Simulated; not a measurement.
# SiF− (singlet): one geometry, many settings at distance Si1–F2 = 1.335 Å

What do other methods and options give for SiF− (singlet) at this geometry, and how long do they take?

Method: the settings change from run to run; program: unnamed code, Gaussian basis.

35 further runs of the same task are left out: 18 for a known fault of the program, 2 for a mislabelled method, 9 that didn't finish, 6 set aside as unsound or not needed.

## Step 1: The system

The geometry derives from a PBE0/def2-TZVPD stationary point (not a proven minimum). One bond is set to the value named and the two fragments are kept rigid.

2 atoms, charge -1, spin multiplicity 1.

Atoms are counted from 1 here; the program's logs count them from 0.

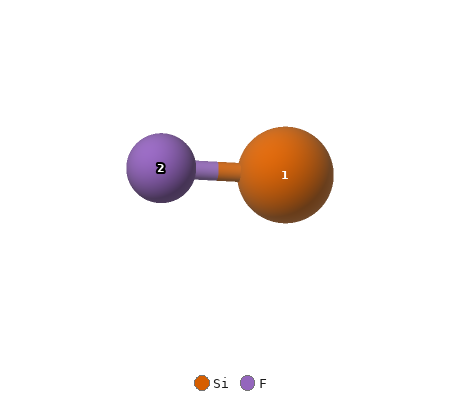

The structure; silicon orange, fluorine purple; atoms are numbered from 1 in the order of the file.

## Step 2: BCCD(T) on RHF/def2-SVPD

in.yaml reads:

```yaml
crystal:
  periodic: [false, false, false]
  atoms:
    - {symbol: Si, position_ang: [0.000000, 0.000000, 0.000000]}
    - {symbol: F, position_ang: [0.000000, 0.000000, 1.335000]}
basis:
  gaussian: {orbitals: def2-SVPD}
total_charge: -1
magnetization: {spin_polarized: false}
correlation: {method: bccd_t, electrons: all}
```

The run is started by

```
dft run in.yaml --threads 1 --pin off --events-out ev --progress --plain --max-ram 2393MiB
```

What it wrote, shortened:

```text
Functional definition: HF
  name "HF"
  cite "Fock, Z. Phys. 61, 126 (1930) doi:10.1007/BF01340294"
  parent pbe
[...]
452 factors; integrals over basis functions are off by at most 6.1e-4 eV
[...]
mean field -10558.51495821 eV, -388.0182678958 hartree, gradient 1.4e-6 eV, S^2 0.000000; 2 other end points of the search recorded, 0 dependent functions left out; unrestricted orbitals would lower it
[...]
unrestricted determinant -10559.78703931 eV, -388.0650160138 hartree, S^2 1.0585
reference -10558.51495821 eV, -388.0182678958 hartree; 12, 12 occupied and 35, 35 virtual orbitals, 452 factors
second order -7.65001464 eV of doubles, -0.00000000 eV of singles
cycle   1  -7.89903362 eV  change   -2.5e-1 eV  update   8.5e-2
[...]
cycle  12  -8.22857136 eV  change   -9.0e-6 eV  update   2.2e-5
perturbative correction -0.25784062 eV, -0.0094754680 hartree
Total energy: -10567.00137019 eV, -388.3301377837 hartree
```

It took 1.1 s on 1 thread of Arm Neoverse V2, shared host.

From the report: correlation -8.4864 eV; largest double amplitude 0.20.

## Step 3: CISD/aug-cc-pVDZ

in.yaml reads:

```yaml
crystal:
  periodic: [false, false, false]
  atoms:
    - {symbol: Si, position_ang: [0.000000, 0.000000, 0.000000]}
    - {symbol: F, position_ang: [0.000000, 0.000000, 1.335000]}
basis:
  gaussian: {orbitals: aug-cc-pVDZ}
total_charge: -1
correlation: {active_space: {ras: {orbitals: [12, 0, 38], electrons: 24, max_holes: 2, max_particles: 2}, fixed_orbitals: true}}
```

Launched as before.

What it wrote:

```text
Functional definition: HF
  name "HF"
  cite "Fock, Z. Phys. 61, 126 (1930) doi:10.1007/BF01340294"
  parent pbe
  exchange = exact_x
  correlation = 0
489 factors; integrals over basis functions are off by at most 8.2e-4 eV
mean field evaluation 1: about -10560.4320 eV, gradient 3.7e1 eV
mean field evaluation 2: about -10560.4191 eV, gradient 3.7e1 eV
mean field evaluation 4: about -10564.4672 eV, gradient 3.1e0 eV
mean field evaluation 8: about -10564.5148 eV, gradient 8.0e-2 eV
mean field evaluation 16: about -10564.5148 eV, gradient 4.7e-2 eV
mean field -10564.51489896 eV, -388.2387616513 hartree, gradient 8.4e-6 eV, S^2 0.000000; 3 other end points of the search recorded, 0 dependent functions left out
reference -10564.51489896 eV, -388.2387616513 hartree; 12, 12 occupied and 38, 38 virtual orbitals, 489 factors
state -10572.22287314 eV, -388.5220244778 hartree
Total energy: -10572.22287314 eV, -388.5220244778 hartree
```

It took 7 s on 1 thread of Arm Neoverse V2, shared host.

From the report: 80,775 determinants.

## Step 4: CCSDT(Q)/B on UHF/STO-3G

in.yaml reads:

```yaml
crystal:
  periodic: [false, false, false]
  atoms:
    - {symbol: Si, position_ang: [0.000000, 0.000000, 0.000000]}
    - {symbol: F, position_ang: [0.000000, 0.000000, 1.335000]}
basis:
  gaussian: {orbitals: STO-3G}
total_charge: -1
magnetization: {spin_polarized: true, initial_magnetization: 0}
correlation: {method: ccsdt_q_b, electrons: valence}
accuracy: high
```

The command is unchanged.

What it wrote, shortened:

```text
Functional definition: HF
  name "HF"
  cite "Fock, Z. Phys. 61, 126 (1930) doi:10.1007/BF01340294"
  parent pbe
[...]
225 factors; integrals over basis functions are off by at most 1.8e-8 eV
[...]
mean field -10425.92441287 eV, -383.1456552278 hartree, gradient 2.1e-8 eV, S^2 1.000000; 7 other end points of the search recorded, 0 dependent functions left out
determinant -10425.92441287 eV, -383.1456552278 hartree, with singles and doubles -10427.20323224 eV, -383.1926509726 hartree
determinant -10424.60603401 eV, -383.0972056981 hartree, with singles and doubles -10425.71519626 eV, -383.1379666591 hartree
6 core orbitals not correlated: weight in the atoms' cores, before any rotation towards them, 0.999 or more for the frozen orbitals, at most 0.000 for the correlated occupied ones
reference -10425.92441287 eV, -383.1456552278 hartree; 6, 6 occupied and 2, 2 virtual orbitals, 225 factors
second order -0.52552909 eV of doubles, -0.00000000 eV of singles
cycle   1  -0.61171506 eV  change   -8.6e-2 eV  update   4.8e-2
[...]
cycle  27  -1.33895200 eV  change  -6.3e-10 eV  update  5.3e-10
perturbative correction -0.00369212 eV, -0.0001356831 hartree
WARN: the results are in doubt because among natural orbitals full CI differs from the method by +1.352 eV
Total energy: -10427.26705700 eV, -383.1949964891 hartree
In doubt: among natural orbitals full CI differs from the method by +1.352 eV
```

Run time: 1.4 s. Hardware: 1 thread of Arm Neoverse V2, shared host.

From the report: ⟨S²⟩ of the determinant 1.000 (pure singlet: 0.00); correlation -1.3426 eV; T1 0.006; largest double amplitude 0.99. The determinant is far from a pure spin state, so its energy mixes those of several spin states (harmless only where they are near-degenerate, as at dissociation). Mind the lines of doubt at the end of the log.

## Step 5: BCCD on UHF/STO-3G

Changes to in.yaml since step 4:

```diff
@@ -9,3 +9,3 @@
 magnetization: {spin_polarized: true, initial_magnetization: 0}
-correlation: {method: ccsdt_q_b, electrons: valence}
-accuracy: high
+correlation: {method: bccd, electrons: all}
+scf: {lower_state_search: light}
```

Same command.

What it wrote, shortened:

```text
Functional definition: HF
  name "HF"
  cite "Fock, Z. Phys. 61, 126 (1930) doi:10.1007/BF01340294"
  parent pbe
[...]
168 factors; integrals over basis functions are off by at most 2.3e-5 eV
[...]
mean field -10425.92433840 eV, -383.1456524909 hartree, gradient 7.0e-7 eV, S^2 1.000000; 8 other end points of the search recorded, 0 dependent functions left out
determinant -10425.92433840 eV, -383.1456524909 hartree, with singles and doubles -10427.21968825 eV, -383.1932557199 hartree
determinant -10424.60595967 eV, -383.0972029660 hartree, with singles and doubles -10425.74385803 eV, -383.1390199596 hartree
reference -10425.92433840 eV, -383.1456524909 hartree; 12, 12 occupied and 2, 2 virtual orbitals, 168 factors
second order -0.55646927 eV of doubles, -0.00000000 eV of singles
cycle   1  -1.28789464 eV  change    7.5e-3 eV  update   8.1e-3
[...]
cycle   9  -1.21248579 eV  change   -7.0e-7 eV  update   3.9e-6
WARN: the results are in doubt because among natural orbitals full CI differs from the method by +1.199 eV
Total energy: -10427.13682420 eV, -383.1902105220 hartree
In doubt: among natural orbitals full CI differs from the method by +1.199 eV
```

Run time: 0.39 s. Hardware: 1 thread of Arm Neoverse V2, shared host.

From the report: ⟨S²⟩ of the determinant 1.000 (pure singlet: 0.00); correlation -1.2125 eV; largest double amplitude 0.81. The determinant is far from a pure spin state, so its energy mixes those of several spin states (harmless only where they are near-degenerate, as at dissociation). Mind the lines of doubt at the end of the log.

## Step 6: BCCD(T) on RHF/cc-pVTZ-DK

in.yaml reads:

```yaml
crystal:
  periodic: [false, false, false]
  atoms:
    - {symbol: Si, position_ang: [0.000000, 0.000000, 0.000000]}
    - {symbol: F, position_ang: [0.000000, 0.000000, 1.335000]}
basis:
  gaussian: {orbitals: cc-pVTZ-DK}
total_charge: -1
magnetization: {spin_polarized: false}
correlation: {method: bccd_t, electrons: valence, diis_vectors: 12}
output: {forces: true}
```

Launched as before.

What it wrote, shortened:

```text
Functional definition: HF
  name "HF"
  cite "Fock, Z. Phys. 61, 126 (1930) doi:10.1007/BF01340294"
  parent pbe
[...]
395 factors; integrals over basis functions are off by at most 1.3e-3 eV
[...]
mean field -10583.90461570 eV, -388.9513205989 hartree, gradient 5.5e-6 eV, S^2 0.000000; 2 other end points of the search recorded, 0 dependent functions left out; unrestricted orbitals would lower it
[...]
unrestricted determinant -10585.17334183 eV, -388.9979454242 hartree, S^2 1.0538
6 core orbitals not correlated: weight in the atoms' cores, before any rotation towards them, 1.000 or more for the frozen orbitals, at most 0.000 for the correlated occupied ones
reference -10583.90461570 eV, -388.9513205989 hartree; 6, 6 occupied and 52, 52 virtual orbitals, 395 factors
second order -9.33644848 eV of doubles, -0.00000000 eV of singles
cycle   1  -9.57174273 eV  change   -2.4e-1 eV  update   7.9e-2
[...]
cycle  13  -9.89925492 eV  change    5.7e-7 eV  update   1.7e-6
perturbative correction -0.35537481 eV, -0.0130597833 hartree
[...]
Total energy: -10594.15924543 eV, -389.3281712903 hartree
Relativity: scalar
Atom 0 at     0.000000     0.000000     0.000000 Å, force     0.000000    -0.000000   -23.037077 eV/Å
Atom 1 at     0.000000     0.000000     1.335000 Å, force    -0.000000     0.000000    23.037078 eV/Å
Dipole moment:    -0.000000     0.000000     0.722519 e Å
```

It took 3.2 s on 1 thread of Arm Neoverse V2, shared host.

From the report: correlation -10.2546 eV; largest double amplitude 0.20.

## Step 7: CCSD on UHF/aug-cc-pVDZ

in.yaml reads:

```yaml
crystal:
  periodic: [false, false, false]
  atoms:
    - {symbol: Si, position_ang: [0.000000, 0.000000, 0.000000]}
    - {symbol: F, position_ang: [0.000000, 0.000000, 1.335000]}
basis:
  gaussian: {orbitals: aug-cc-pVDZ}
total_charge: -1
magnetization: {spin_polarized: true, initial_magnetization: 0}
correlation: {method: ccsd, electrons: outside_noble_gas, diis_vectors: 4}
accuracy: high
```

Same command.

What it wrote, shortened:

```text
Functional definition: HF
  name "HF"
  cite "Fock, Z. Phys. 61, 126 (1930) doi:10.1007/BF01340294"
  parent pbe
[...]
882 factors; integrals over basis functions are off by at most 3.3e-9 eV
[...]
mean field -10565.42407020 eV, -388.2721730784 hartree, gradient 1.6e-8 eV, S^2 1.040240; 23 other end points of the search recorded, 0 dependent functions left out
determinant -10565.42407020 eV, -388.2721730784 hartree, with singles and doubles -10573.17505114 eV, -388.5570163739 hartree
determinant -10564.54993214 eV, -388.2400490971 hartree, with singles and doubles -10572.71908569 eV, -388.5402599528 hartree
determinant -10564.51503798 eV, -388.2387667601 hartree, with singles and doubles -10572.73447273 eV, -388.5408254158 hartree
determinant -10564.35183639 eV, -388.2327692123 hartree, with singles and doubles -10572.03872582 eV, -388.5152571885 hartree
[...]
determinant -10565.42407020 eV, -388.2721730784 hartree, with singles and doubles -10573.18313711 eV, -388.5573135279 hartree
determinant -10564.54993214 eV, -388.2400490971 hartree, with singles and doubles -10572.72918358 eV, -388.5406310432 hartree
determinant -10564.51503798 eV, -388.2387667601 hartree, with singles and doubles -10572.73880963 eV, -388.5409847943 hartree
6 core orbitals not correlated: weight in the atoms' cores, before any rotation towards them, 1.000 or more for the frozen orbitals, at most 0.000 for the correlated occupied ones
reference -10565.42407020 eV, -388.2721730784 hartree; 6, 6 occupied and 38, 38 virtual orbitals, 882 factors
second order -7.22414282 eV of doubles, -0.00000000 eV of singles
cycle   1  -7.75906846 eV  change   -1.6e-6 eV  update   3.1e-6
[...]
cycle  16  -7.75906845 eV  change   -1.1e-9 eV  update   1.2e-9
WARN: the results are in doubt because among natural orbitals full CI differs from the method by +0.241 eV
Total energy: -10573.18313866 eV, -388.5573135847 hartree
In doubt: among natural orbitals full CI differs from the method by +0.241 eV
```

Run time: 19 s. Hardware: 1 thread of Arm Neoverse V2, shared host.

From the report: ⟨S²⟩ of the determinant 1.040 (pure singlet: 0.00); correlation -7.7591 eV; T1 0.019; largest double amplitude 0.09. The determinant is far from a pure spin state, so its energy mixes those of several spin states (harmless only where they are near-degenerate, as at dissociation). The program marks this result as in doubt; its last lines say why.

## Step 8: All runs side by side

 † marks a result that the program doubts.

```
                     level         correlated  functions  energy (eV)    time
  BCCD(T) on RHF/def2-SVPD                all         47  -10567.0014   1.1 s
          CISD/aug-cc-pVDZ                all         50  -10572.2229     7 s
CCSDT(Q)/B on UHF/STO-3G †            valence         14  -10427.2671   1.4 s
      BCCD on UHF/STO-3G †                all         14  -10427.1368  0.39 s
 BCCD(T) on RHF/cc-pVTZ-DK            valence         64  -10594.1592   3.2 s
 CCSD on UHF/aug-cc-pVDZ †  outside noble gas         50  -10573.1831    19 s
```

## Step 9: Summary of results

| quantity | value |
| --- | --- |
| runs | 6 |
| quickest | BCCD on UHF/STO-3G †, 0.39 s |
| slowest | CCSD on UHF/aug-cc-pVDZ †, 19 s |

Total energies in different bases, with other cores or another treatment of relativity can't be set against each other. CCSD on UHF/aug-cc-pVDZ † took 49 times as long as BCCD on UHF/STO-3G †; the jobs differ in more than the method.
